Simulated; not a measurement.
# SiC: rattled cells, part 2 of 2

This session takes SiC and sets out to see what random moves of the atoms cost.

DFT r2SCAN, scalar-relativistic, plane waves, PAW. The steps go on from the part before.

### Step 9. rms move = 0.039 Å

Input file input.yaml:

```yaml
crystal:
  lattice:
    - [3.1980360454, 0.1495751801, 0.0834261658]
    - [-1.469482117, 2.6697937322, -0.0294136803]
    - [0.1369101205, 0.0233070149, 5.1080746955]
  atoms:
    - { symbol: Si, position: [0.3317581226, 0.6665448018, -0.0043221292] }
    - { symbol: Si, position: [0.6623913, 0.3290653319, 0.5038726747] }
    - { symbol: C, position: [0.3502345209, 0.6688218442, 0.3899447228] }
    - { symbol: C, position: [0.6556160565, 0.3355680221, 0.8805047316] }
basis:
  ecutwfc: 500
kpoints:
  mp_grid: { grid: [12, 12, 6] }
hamiltonian:
  xc: r2scan
scf:
  occupations: { method: gaussian, width: 0.05 }
output:
  forces: true
  stress: true
  eigenvalues: true
```

Started as:

```sh
$ dft run input.yaml --threads 2 --pin off --max-ram 5120MiB --backend cpu --events-out ev --progress --plain --runs-dir out
```

The program printed (excerpt; [...] marks lines left out):

```text
Warning: RAYON_NUM_THREADS=2 ignored (pool sized by the plan → 2); use --threads N
[...]
Pseudopotentials: kind: paw
Pseudopotential: Si, paw, valence charge 4, recommended cutoff 500 eV (meta_gga), Si.paw
Pseudopotential: C, paw, valence charge 4, recommended cutoff 500 eV (meta_gga), C.paw
Functional definition: r2SCAN
[...]
Crystal: 4 atoms, lattice volume = 44.704 Å³
Basis set: ecut = 500 eV, 1133 PW (Γ), exchange–correlation on 96×96×160 points (64 copies of the dense FFT grid, shifted against one another)
Bands: 12, of which v1, the nominal top of the filled ones, is band 8 counted from 1 (7 counted from 0)
Symmetry: 1 space group operations
Space group: P1 (ITA 1), of the structure as read, at distance tolerance 3.5e-5 Å
k-points: 436 of 864 (time reversal used)
[...]
SCF iter   1: F=—  HF=-1781.922126 eV  |F-HF|=—  |Δ(HF+E_count)|=         —  Δρ=5.92e-3  dr2=1.04e-2  dr2_τ=3.21e-1  ethr=1.77e-3  ⟨swp⟩=5.4  Hψ=35556  notcnv=0
[...]
SCF iter   7: F=-1781.995128 eV  HF=-1781.995128 eV  |F-HF|=6.38e-9  |Δ(HF+E_count)|=   5.34e-8  Δρ=8.19e-6  dr2=1.77e-8  dr2_τ=6.69e-10  ethr=6.25e-10  ⟨swp⟩=3.1  Hψ=22058  notcnv=0
[...]
SCF converged after 7 iterations
Free energy (F): -1781.995128 eV
[...]
E sigma→0 (E₀):  -1781.995128 eV
Fermi energy:    9.738959 eV
[...]
--- Forces (eV/Å), atoms counted from 1 ---
  atom   1  Si    -0.99791191     0.49600083     1.44690443
  atom   2  Si     0.96217076     0.06401152     0.14298229
  atom   3  C     -1.34828409    -0.05264458    -1.22906641
  atom   4  C      1.38405010    -0.50736735    -0.36084178
[...]
--- Stress (GPa, compression-positive) ---
      -15.615958     -21.576194      -8.450449
      -21.576193     -12.876504      -0.951824
       -8.450449      -0.951821      -8.748685
  P = ⅓ Tr σ = -12.4137 GPa (-124.137 kbar)
--- Band table (eV; the first three rows and the last of 436) ---
  k-point 0: bands = ["-7.2216", "-3.7531", "0.1910", "6.8725", "7.0739", "8.1659", "8.5348", "8.9038", "12.3144", "13.8918", "14.8625", "16.0242"]
[...]
```

Wall time 24 s (2 threads of Intel Xeon Platinum 8259CL at 2.50GHz (Skylake/Cascade Lake), shared host); peak memory 0.77 GiB.

### Step 10. rms move = 0.090 Å

Input file input.yaml:

```yaml
crystal:
  lattice:
    - [3.0079734072, -0.0742539049, 0.2622492263]
    - [-1.5682924716, 2.8797184858, -0.1003442135]
    - [0.4303754441, 0.0583279739, 5.4049803765]
  atoms:
    - { symbol: Si, position: [0.3195181838, 0.6672077337, -0.0004724217] }
    - { symbol: Si, position: [0.6456765408, 0.2930574976, 0.4878272766] }
    - { symbol: C, position: [0.3370396945, 0.6938275728, 0.3895353723] }
    - { symbol: C, position: [0.6977655809, 0.3459071959, 0.8931097728] }
basis:
  ecutwfc: 500
kpoints:
  mp_grid: { grid: [12, 12, 6] }
hamiltonian:
  xc: r2scan
scf:
  occupations: { method: gaussian, width: 0.05 }
output:
  forces: true
  stress: true
  eigenvalues: true
  write_density: true
  write_potential: true
  elf: true
  volumetric_format: npy
```

Started as:

```sh
$ dft run input.yaml --threads 2 --pin off --max-ram 5120MiB --backend cpu --events-out ev --progress --plain --runs-dir out
```

The program printed (excerpt; [...] marks lines left out):

```text
[...]
SCF converged after 7 iterations
Free energy (F): -1780.916020 eV
[...]
E sigma→0 (E₀):  -1780.916020 eV
Fermi energy:    9.665099 eV
[...]
--- Forces (eV/Å), atoms counted from 1 ---
  atom   1  Si     1.91709250     1.17937411     0.68775835
  atom   2  Si    -0.77205552     2.72533757     2.04563297
  atom   3  C      0.96931205    -2.33090546    -1.63834968
  atom   4  C     -2.11431510    -1.57377320    -1.09504413
[...]
--- Stress (GPa, compression-positive) ---
        5.600795      11.312288     -16.933876
       11.312289     -23.719037      -2.048302
      -16.933876      -2.048302     -22.762588
  P = ⅓ Tr σ = -13.6269 GPa (-136.269 kbar)
--- Band table (eV; the first three rows and the last of 436) ---
  k-point 0: bands = ["-7.3535", "-4.5196", "0.2929", "5.8896", "7.4672", "7.6100", "8.3865", "9.0635", "12.3755", "12.7868", "14.6197", "15.3816"]
[...]
```

Wall time 34 s (2 threads of Intel Xeon Platinum 8259CL at 2.50GHz (Skylake/Cascade Lake), shared host); peak memory 0.77 GiB.

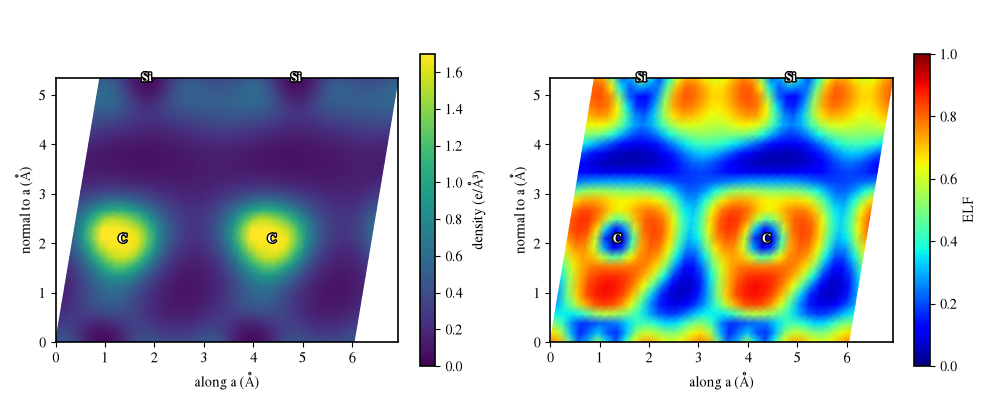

Density (left) and ELF (right) in a lattice plane of the grid's cell (edges 3.02 and 5.42 Å, at 0.667 of the third edge), which holds Si and C. Only atoms in the plane are labelled. Both are smooth fields of the valence electrons: close to the nuclei they are not physical.

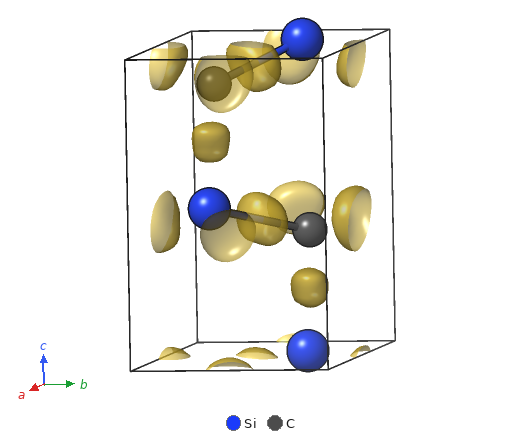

Surface of ELF = 0.85, drawn in one cell.

Maxima of ELF outside the ion cores: 0.94 on the C–Si line, 0.9 Å from C; 0.93 on the Si–C line, 0.9 Å from Si.

### Step 11. rms move = 0.049 Å

Input file input.yaml:

```yaml
crystal:
  lattice:
    - [2.9588230357, -0.0306927887, -0.0776243819]
    - [-1.5059922526, 2.6460961787, 0.0218233575]
    - [-0.1273888518, -0.0321933518, 4.7965467208]
  atoms:
    - { symbol: Si, position: [0.3507308013, 0.6892903555, -0.001082649] }
    - { symbol: Si, position: [0.6670710915, 0.3302521088, 0.5056049571] }
    - { symbol: C, position: [0.3253762202, 0.6461492124, 0.3801388109] }
    - { symbol: C, position: [0.656821887, 0.3343083234, 0.8853388811] }
basis:
  ecutwfc: 500
kpoints:
  mp_grid: { grid: [12, 12, 6] }
hamiltonian:
  xc: r2scan
scf:
  occupations: { method: gaussian, width: 0.05 }
output:
  forces: true
  stress: true
  eigenvalues: true
```

Started as:

```sh
$ dft run input.yaml --threads 2 --pin off --max-ram 5120MiB --backend cpu --events-out ev --progress --plain --runs-dir out
```

The program printed (excerpt; [...] marks lines left out):

```text
Warning: RAYON_NUM_THREADS=2 ignored (pool sized by the plan → 2); use --threads N
[...]
[... 4 set-up lines as earlier in the session ...]
[...]
Crystal: 4 atoms, lattice volume = 37.304 Å³
Basis set: ecut = 500 eV, 955 PW (Γ), exchange–correlation on 96×96×144 points (64 copies of the dense FFT grid, shifted against one another)
Bands: 12, of which v1, the nominal top of the filled ones, is band 8 counted from 1 (7 counted from 0)
[... 1 set-up line as earlier in the session ...]
Space group: P1 (ITA 1), of the structure as read, at distance tolerance 3.3e-5 Å
k-points: 436 of 864 (time reversal used)
[...]
SCF iter   1: F=—  HF=-1781.999791 eV  |F-HF|=—  |Δ(HF+E_count)|=         —  Δρ=6.53e-3  dr2=1.20e-2  dr2_τ=5.25e-1  ethr=1.77e-3  ⟨swp⟩=5.2  Hψ=35068  notcnv=0
[...]
SCF iter   7: F=-1782.112623 eV  HF=-1782.112623 eV  |F-HF|=5.19e-9  |Δ(HF+E_count)|=   3.80e-8  Δρ=1.10e-5  dr2=2.94e-8  dr2_τ=4.90e-10  ethr=6.25e-10  ⟨swp⟩=3.2  Hψ=21374  notcnv=0
[...]
SCF converged after 7 iterations
Free energy (F): -1782.112623 eV
[...]
E sigma→0 (E₀):  -1782.112623 eV
Fermi energy:    12.474932 eV
[...]
--- Forces (eV/Å), atoms counted from 1 ---
  atom   1  Si    -0.39011045    -1.17673213     0.85448333
  atom   2  Si     0.18643817    -1.02874384    -0.44076994
  atom   3  C     -0.19488640     1.44835727     0.20037599
  atom   4  C      0.39857148     0.75713747    -0.61407047
[...]
--- Stress (GPa, compression-positive) ---
       31.339484       2.532281       8.950634
        2.532291      16.942525      -1.040967
        8.950635      -1.040958      36.899618
  P = ⅓ Tr σ = 28.3939 GPa (283.939 kbar)
--- Band table (eV; the first three rows and the last of 436) ---
  k-point 0: bands = ["-6.3400", "-2.0824", "1.4140", "8.9679", "9.4397", "10.5861", "10.7374", "11.3879", "16.6847", "18.2760", "18.6650", "19.0874"]
[...]
```

It took 21 s on 2 threads of Intel Xeon Platinum 8259CL at 2.50GHz (Skylake/Cascade Lake), shared host; peak memory 0.71 GiB.

### Step 12. Results of the scan

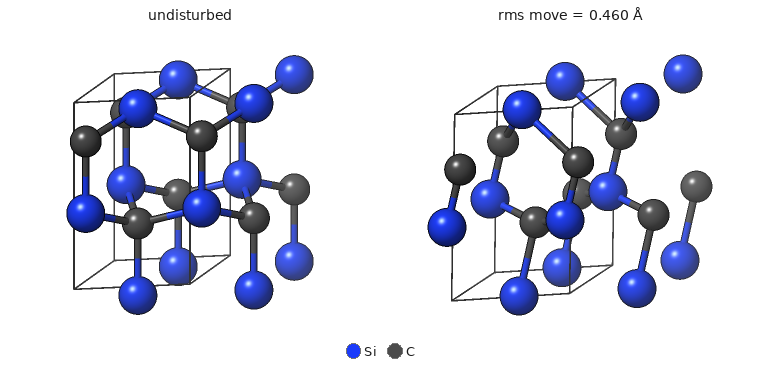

The undisturbed cell and the costliest point of the scan, at one scale, with neighbouring cells.

All points in order; energies are free energies above the reference cell:

```
rms move (Å)  ΔE (meV/atom)  largest force (eV/Å)  shortest distance (Å)  pressure (GPa)  gap on the mesh (eV)
       0.000            0.0                  0.77                   1.87             0.2                  2.69
       0.031           18.7                  1.56                   1.82             2.3                  2.65
       0.039          154.9                  1.83                   1.81           -12.4                  1.67
       0.049          125.5                  1.51                   1.79            28.4                  2.17
       0.078          291.7                  4.44                   1.69            29.4                  1.55
       0.090          424.7                  3.49                   1.80           -13.6                  1.20
       0.163          364.8                  6.15                   1.73            10.1                  2.31
       0.188          461.0                 11.43                   1.59            11.5                  2.08
       0.460         2956.3                 36.34                   1.31            75.4                  0.00
```

Where the gap reads zero, the mesh chosen for the insulator is on the coarse side.

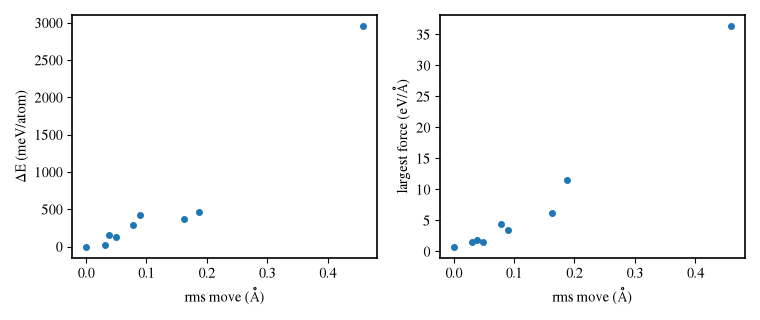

ΔE and largest force along the scan.

### Step 13. Outcome

What follows sums up all 2 parts.

| quantity | value |
| --- | --- |
| costliest cell | 2956.3 meV/atom at an rms move of 0.460 Å |

What this shows: The cost runs from 18.7 to 2956.3 meV/atom. Energy over the square of the rms move lies between 13.1 and 102.9 eV/Å² per atom; a harmonic solid under isotropic random moves would keep it roughly constant, while strain and close contacts change it. The gap on the mesh, 2.69 eV at the start, reads zero at rms move = 0.460. Where forces pass 15 eV/Å atoms stand far too close, the PAW spheres overlap strongly and those numbers are rough.
